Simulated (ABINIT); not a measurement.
# Phonon calculation of TiW (part 1 of 2)

TiW (Cmmm, 2 atoms in the cell), computed with Kohn-Sham DFT of a periodic cell, PBEsol, PseudoDojo NC SR PBEsol v0.4.1 standard, no spin polarisation (ABINIT 10.8.3).

The structure derives from a Materials Project entry.

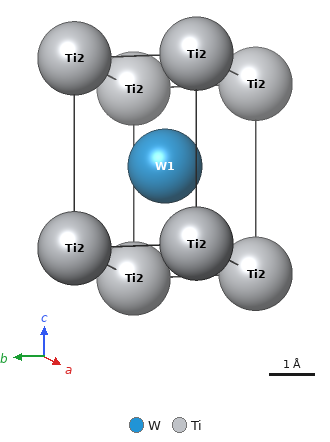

*The structure as given in the input (spheres-only view of the cell of the calculation, seen at an oblique angle; atoms are numbered from 1 in the order of the input). An atom can appear more than once, as a periodic image.*

**The input**
```
# Datasets
ndtset 2

# Pseudopotentials
pp_dirpath "./"
pseudos "W.upf, Ti.upf"

# Structure
acell 5.1971735703 5.1971735703 8.348176658
rprim
     0.5675389205    -0.8233465696     0.0000000000
     0.5675389205     0.8233465696     0.0000000000
     0.0000000000     0.0000000000     1.0000000000
ntypat 2
znucl 74 22
natom 2
typat 1 2
chkprim 0
chksymtnons 0
tolsym 1.0e-6
xred
            1/2            1/2            1/2
            0.0            0.0            0.0

# Plane-wave basis
ecut 42.0
ecutsm 0.5

# k points
ngkpt 12 12 8
nshiftk 1
shiftk 0.0 0.0 0.0

# Exchange and correlation
ixc -116133

# Bands and occupations
nband 21
occopt 7
tsmear 0.2 eV

# SCF cycle
nstep 80

# Output
prteig 0
prtebands 0
prtwf 0
prtden 0
prtpot 0

# Dataset 1: ground state
kptopt1 1
tolvrs1 1.0e-15
prtwf1 1
tolwfr1 1.0e-14
nbdbuf1 4
nline1 6

# Dataset 2: response at q = 0 to atomic displacements
rfphon2 1
rfatpol2 1 2
rfdir2 1 1 1
getwfk2 1
kptopt2 2
nqpt2 1
qpt2 0.0 0.0 0.0
tolvrs2 1.0e-10
```

**File mrgddb.in**
```
merged_DDB
TiW
2
runo_DS1_DDB
runo_DS2_DDB
```

**File anaddb.abi**
```
ddb_filepath "merged_DDB"
output_file "anaddb.abo"
outdata_prefix "ana"
asr 2
chneut 0
dipdip 0
dieflag 0
enunit 0
eivec 1
nph1l 1
qph1l 0.0 0.0 0.0 1.0
```

Hardware: 4 threads of Intel Xeon (Granite Rapids), 32 GiB of memory available, shared host.

Run as:
```bash
mpirun --bind-to none -np 4 abinit run.abi > log 2>&1
mrgddb < mrgddb.in > mrgddb.log 2>&1
anaddb anaddb.abi > anaddb.log 2>&1
```

**Output**
```
.Version 10.8.3 of ABINIT
 DATASET    1 : space group Cm m m (# 65); Bravais oC (1-face-center ortho.)
================================================================================
 Values of the parameters that define the memory need for DATASET  1.
     intxc =       0    ionmov =       0      iscf =       7    lmnmax =       8
     lnmax =       8     mgfft =      50  mpssoang =       4    mqgrid =    3001
     natom =       2  nloc_mem =       1    nspden =       1   nspinor =       1
    nsppol =       1      nsym =       8    n1xccc =    2501    ntypat =       2
    occopt =       7   xclevel =       2
       mpw =        2769          nfft =       51200          nkpt =         215
================================================================================
================================================================================

 DATASET    2 : space group Cm m m (# 65); Bravais oC (1-face-center ortho.)
================================================================================
 Values of the parameters that define the memory need for DATASET  2 (RF).
     intxc =       0      iscf =       7    lmnmax =       8     lnmax =       8
     mgfft =      50  mpssoang =       4    mqgrid =    3001     natom =       2
  nloc_mem =       1    nspden =       1   nspinor =       1    nsppol =       1
      nsym =       8    n1xccc =    2501    ntypat =       2    occopt =       7
   xclevel =       2
      nfft =       51200          nkpt =         580
================================================================================
================================================================================

--------------------------------------------------------------------------------
------------- Echo of variables that govern the present computation ------------
--------------------------------------------------------------------------------
 -outvars: echo values of preprocessed input variables --------
            acell      5.1971735703E+00  5.1971735703E+00  8.3481766580E+00 Bohr
              amu      1.83850000E+02  4.78800000E+01
          chkprim           0
      chksymtnons           0
             ecut      4.20000000E+01 Hartree
           ecutsm      5.00000000E-01 Hartree
           getwfk1          0
           getwfk2          1
                       outvar_i_n : Printing only first  50 k-points.
              ixc     -116133
           jdtset        1    2
                       outvar_i_n : Printing only first  50 k-points.
           kptopt1          1
           kptopt2          2
         kptrlatt       12    0    0      0   12    0      0    0    8
          kptrlen      6.23660828E+01
            natom           2
            nband1         21
            nband2         21
           nbdbuf1          4
           nbdbuf2          2
           ndtset           2
            ngfft          32      32      50
             nkpt1        215
             nkpt2        580
            nline1          6
            nline2          4
             nqpt1          0
             nqpt2          1
            nstep          80
             nsym           8
           ntypat           2
                       prtocc : prtvol=0, do not print more k-points.
                       prtocc : prtvol=0, do not print more k-points.
           occopt           7
        optdriver1          0
        optdriver2          1
           prtden           0
        prtebands           0
           prteig           0
            prtwf1          1
            prtwf2          0
           rfphon1          0
           rfphon2          1
            rprim      5.6753892050E-01 -8.2334656960E-01  0.0000000000E+00
                       5.6753892050E-01  8.2334656960E-01  0.0000000000E+00
                       0.0000000000E+00  0.0000000000E+00  1.0000000000E+00
          spgroup          65
           tolsym      1.00000000E-06
           tolvrs1     1.00000000E-15
           tolvrs2     1.00000000E-10
           tolwfr1     1.00000000E-14
           tolwfr2     0.00000000E+00
           tsmear      7.34986444E-03 Hartree
            typat      1  2
                       outvars : Printing only first  50 k-points.
           xangst      1.5608601888E+00  0.0000000000E+00  2.2088324185E+00
                       0.0000000000E+00  0.0000000000E+00  0.0000000000E+00
            xcart      2.9495982777E+00  0.0000000000E+00  4.1740883290E+00
                       0.0000000000E+00  0.0000000000E+00  0.0000000000E+00
             xred      5.0000000000E-01  5.0000000000E-01  5.0000000000E-01
                       0.0000000000E+00  0.0000000000E+00  0.0000000000E+00
            znucl       74.00000   22.00000

================================================================================

 chkinp: Checking input parameters for consistency, jdtset=   1.

 chkinp: Checking input parameters for consistency, jdtset=   2.

================================================================================
== DATASET  1 ==================================================================

--- !DatasetInfo
iteration_state: {dtset: 1, }
dimensions: {natom: 2, nkpt: 215, mband: 21, nsppol: 1, nspinor: 1, nspden: 1, mpw: 2769, }
cutoff_energies: {ecut:  42.0, pawecutdg:  -1.0, }
electrons: {nelect:   2.60000000E+01, charge:   0.00000000E+00, occopt:   7.00000000E+00, tsmear:   7.34986444E-03, }
meta: {optdriver: 0, ionmov: 0, optcell: 0, iscf: 7, paral_kgb: 0, }
...

 Real(R)+Recip(G) space primitive vectors, cartesian coordinates (Bohr,Bohr^-1):
 R(1)=  2.9495983 -4.2790750  0.0000000  G(1)=  0.1695146 -0.1168477  0.0000000
 R(2)=  2.9495983  4.2790750  0.0000000  G(2)=  0.1695146  0.1168477  0.0000000
 R(3)=  0.0000000  0.0000000  8.3481767  G(3)=  0.0000000  0.0000000  0.1197866
 Unit cell volume ucvol=  2.1073390E+02 bohr^3
 Angles (23,13,12)=  9.00000000E+01  9.00000000E+01  1.10842430E+02 degrees

 getcut: wavevector=  0.0000  0.0000  0.0000  ngfft=  32  32  50
         ecut(hartree)=     42.000   => boxcut(ratio)=   2.05300

--- Pseudopotential description ------------------------------------------------
- pspini: atom type   1  psp file is ./W.upf
  74.00000  14.00000  180301                  znucl, zion, pspdat
12 -116133 3 -1 1396                          pspcod,pspxc,lmax,lloc,mmax
     nproj     2     2     2     2

- pspini: atom type   2  psp file is ./Ti.upf
  22.00000  12.00000  180301                  znucl, zion, pspdat
12 -116133 2 -1 1586                          pspcod,pspxc,lmax,lloc,mmax
     nproj     2     2     2     0

   6.83354671E+02                                ecore*ucvol(ha*bohr**3)
--------------------------------------------------------------------------------

================================================================================

--- !BeginCycle
iteration_state: {dtset: 1, }
solver: {iscf: 7, nstep: 80, nline: 6, wfoptalg: 0, }
tolerances: {tolwfr: 1.00E-14, tolvrs: 1.00E-15, }
...

     iter   Etot(hartree)      deltaE(h)  residm     vres2
 ETOT  1  -135.06493661429    -1.351E+02 1.012E-01 1.132E+02
 ETOT  2  -135.12035300758    -5.542E-02 1.565E-04 1.429E+02
 ETOT  3  -135.11562900854     4.724E-03 2.337E-04 1.741E+02
 ETOT  4  -135.13514528292    -1.952E-02 8.861E-05 1.456E-01
 ETOT  5  -135.13516190240    -1.662E-05 2.861E-07 1.088E-03
 ETOT  6  -135.13516204950    -1.471E-07 7.164E-09 2.114E-05
 ETOT  7  -135.13516205417    -4.667E-09 1.903E-10 1.269E-07
 ETOT  8  -135.13516205420    -3.317E-11 2.102E-12 3.477E-09
 ETOT  9  -135.13516205420    -9.663E-13 3.071E-14 4.322E-10
 ETOT 10  -135.13516205420     3.070E-12 9.992E-15 1.255E-11
 ETOT 11  -135.13516205420    -3.212E-12 1.000E-14 2.708E-12
 ETOT 12  -135.13516205420     2.785E-12 9.701E-15 1.747E-13
 ETOT 13  -135.13516205420    -2.530E-12 9.621E-15 7.259E-15
 ETOT 14  -135.13516205420     1.137E-13 9.598E-15 7.026E-16

 At SCF step   14  max residual=  9.60E-15 < tolwfr=  1.00E-14 AND vres2   =  7.03E-16 < tolvrs=  1.00E-15 =>converged.

 Cartesian components of stress tensor (hartree/bohr^3)
  sigma(1 1)= -4.54119593E-05  sigma(3 2)=  0.00000000E+00
  sigma(2 2)=  5.79938691E-06  sigma(3 1)=  0.00000000E+00
  sigma(3 3)= -2.43693207E-05  sigma(2 1)=  0.00000000E+00

--- !ResultsGS
iteration_state: {dtset: 1, }
comment   : Summary of ground state results
lattice_vectors:
- [  2.9495983,  -4.2790750,   0.0000000, ]
- [  2.9495983,   4.2790750,   0.0000000, ]
- [  0.0000000,   0.0000000,   8.3481767, ]
lattice_lengths: [   5.19717,    5.19717,    8.34818, ]
lattice_angles: [ 90.000,  90.000, 110.842, ] # degrees, (23, 13, 12)
lattice_volume:   2.1073390E+02
convergence: {deltae:  1.137E-13, res2:  7.026E-16, residm:  9.598E-15, diffor: null, }
etotal    :  -1.35135162E+02
entropy   :   0.00000000E+00
fermie    :   5.48961502E-01
cartesian_stress_tensor: # hartree/bohr^3
- [ -4.54119593E-05,   0.00000000E+00,   0.00000000E+00, ]
- [  0.00000000E+00,   5.79938691E-06,   0.00000000E+00, ]
- [  0.00000000E+00,   0.00000000E+00,  -2.43693207E-05, ]
pressure_GPa:   6.2747E-01
xred      :
- [  5.0000E-01,   5.0000E-01,   5.0000E-01,  W]
- [  0.0000E+00,   0.0000E+00,   0.0000E+00, Ti]
cartesian_forces: # hartree/bohr
- [ -0.00000000E+00,  -0.00000000E+00,  -0.00000000E+00, ]
- [ -0.00000000E+00,  -0.00000000E+00,  -0.00000000E+00, ]
force_length_stats: {min:   0.00000000E+00, max:   0.00000000E+00, mean:   0.00000000E+00, }
...

 Integrated electronic density in atomic spheres:
 ------------------------------------------------
 Atom  Sphere_radius  Integrated_density
    1        2.00000         10.18876021
    2        2.00000          9.58026084
================================================================================

 ----iterations are completed or convergence reached----

 Mean square residual over all n,k,spin=   37.710E-16; max=  95.983E-16
 reduced coordinates (array xred) for    2 atoms
       0.500000000000      0.500000000000      0.500000000000
       0.000000000000      0.000000000000      0.000000000000
 rms dE/dt=  0.0000E+00; max dE/dt=  0.0000E+00; dE/dt below (all hartree)
    1       0.000000000000      0.000000000000      0.000000000000
    2       0.000000000000      0.000000000000      0.000000000000

 cartesian coordinates (angstrom) at end:
    1      1.56086018883941     0.00000000000000     2.20883241850449
    2      0.00000000000000     0.00000000000000     0.00000000000000

 cartesian forces (hartree/bohr) at end:
    1     -0.00000000000000    -0.00000000000000    -0.00000000000000
    2     -0.00000000000000    -0.00000000000000    -0.00000000000000
 frms,max,avg= 0.0000000E+00 0.0000000E+00   0.000E+00  0.000E+00  0.000E+00 h/b

 cartesian forces (eV/Angstrom) at end:
    1     -0.00000000000000    -0.00000000000000    -0.00000000000000
    2     -0.00000000000000    -0.00000000000000    -0.00000000000000
 frms,max,avg= 0.0000000E+00 0.0000000E+00   0.000E+00  0.000E+00  0.000E+00 e/A
 length scales=  5.197173570300  5.197173570300  8.348176658000 bohr
              =  2.750225812644  2.750225812644  4.417664837009 angstroms
 Fermi (or HOMO) energy (hartree) =   0.54896   Average Vxc (hartree)=  -0.48880
 Eigenvalues (hartree) for nkpt= 215  k points:
 kpt#   1, nband= 21, wtk=  0.00087, kpt=  0.0000  0.0000  0.0000 (reduced coord)
  -2.14340   -1.50800   -0.83246   -0.81467   -0.80754   -0.63616   -0.62970   -0.62594
   0.26502    0.39659    0.47983    0.56007    0.56157    0.58000    0.61076    0.65305
   0.66015    0.66571    0.68087    0.76568    0.96283
      occupation numbers for kpt#   1
   2.00000    2.00000    2.00000    2.00000    2.00000    2.00000    2.00000    2.00000
   2.00000    2.00000    2.00000    0.03264    0.01528    0.00000    0.00000    0.00000
   0.00000    0.00000    0.00000    0.00000    0.00000
 prteigrs : prtvol=0 or 1, do not print more k-points.

--- !EnergyTerms
iteration_state     : {dtset: 1, }
comment             : Components of total free energy in Hartree
kinetic             :  4.38852484569654E+01
hartree             :  1.93713751725563E+01
xc                  : -2.51532937512077E+01
Ewald energy        : -1.03599144953064E+02
psp_core            :  3.24273731106928E+00
local_psp           : -8.59816240860941E+01
non_local_psp       :  1.31014769308322E+01
internal            : -1.35133224918943E+02
'-kT*entropy'       : -1.93713526083442E-03
total_energy        : -1.35135162054203E+02
total_energy_eV     : -3.67721509007017E+03
band_energy         : -1.14052859517451E+01
...

 Cartesian components of stress tensor (hartree/bohr^3)
  sigma(1 1)= -4.54119593E-05  sigma(3 2)=  0.00000000E+00
  sigma(2 2)=  5.79938691E-06  sigma(3 1)=  0.00000000E+00
  sigma(3 3)= -2.43693207E-05  sigma(2 1)=  0.00000000E+00

-Cartesian components of stress tensor (GPa)         [Pressure=  6.2747E-01 GPa]
- sigma(1 1)= -1.33606597E+00  sigma(3 2)=  0.00000000E+00
- sigma(2 2)=  1.70623854E-01  sigma(3 1)=  0.00000000E+00
- sigma(3 3)= -7.16970170E-01  sigma(2 1)=  0.00000000E+00

================================================================================
== DATASET  2 ==================================================================

--- !DatasetInfo
iteration_state: {dtset: 2, }
dimensions: {natom: 2, nkpt: 580, mband: 21, nsppol: 1, nspinor: 1, nspden: 1, mpw: 2777, }
cutoff_energies: {ecut:  42.0, pawecutdg:  -1.0, }
electrons: {nelect:   2.60000000E+01, charge:   0.00000000E+00, occopt:   7.00000000E+00, tsmear:   7.34986444E-03, }
meta: {optdriver: 1, rfphon: 1, }
...

 mkfilename : getwfk/=0, take file _WFK from output of DATASET   1.
```

Time and hardware: the PBEsol phonon run behind this took 7.6 min (wall time) on 4 MPI ranks of Intel Xeon 6975P-C (Granite Rapids). The machine was shared with other jobs, which can slow a run.
